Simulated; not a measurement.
# How the atoms sit in CuSe

CuSe in the orthorhombic space group Cmcm, with a = 3.871 Å, b = 7.002 Å and c = 16.848 Å. This is the relaxed structure, by PBEsol.

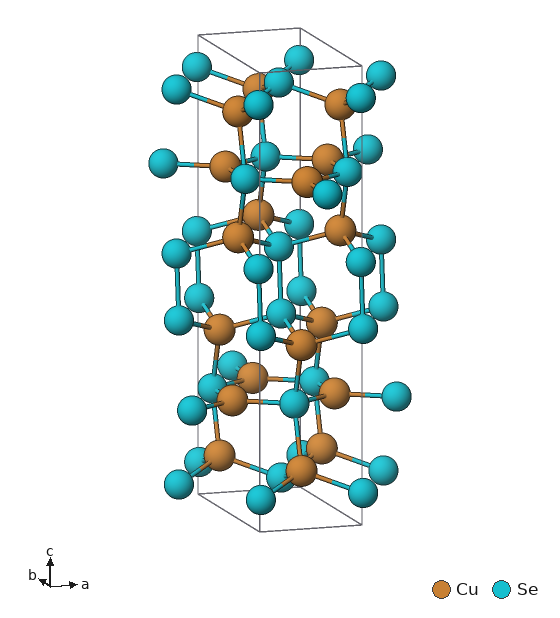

Thin lines mark the conventional cell. Atoms beyond the cell are drawn where they complete the neighbours of those inside.

Of the 12 Cu atoms in the cell, 8 have four Se neighbours, 2.37–2.45 Å away. The other 4 have three Se neighbours, 2.27–2.29 Å away, in a flat triangle. Taken together, the bonds run through the whole crystal in three dimensions.

With 12 formula units in a cell of 456.7 Å³ the density is 6.22 g/cm³. Whether CuSe takes this structure at room conditions isn't tested here.

Run time: 4.5 min on 4 threads of AMD EPYC 7R43 (Zen 3), shared host (cell relaxation, PBEsol, CuSe, 12 atoms, k-mesh 11×11×3, cutoff 420 eV).
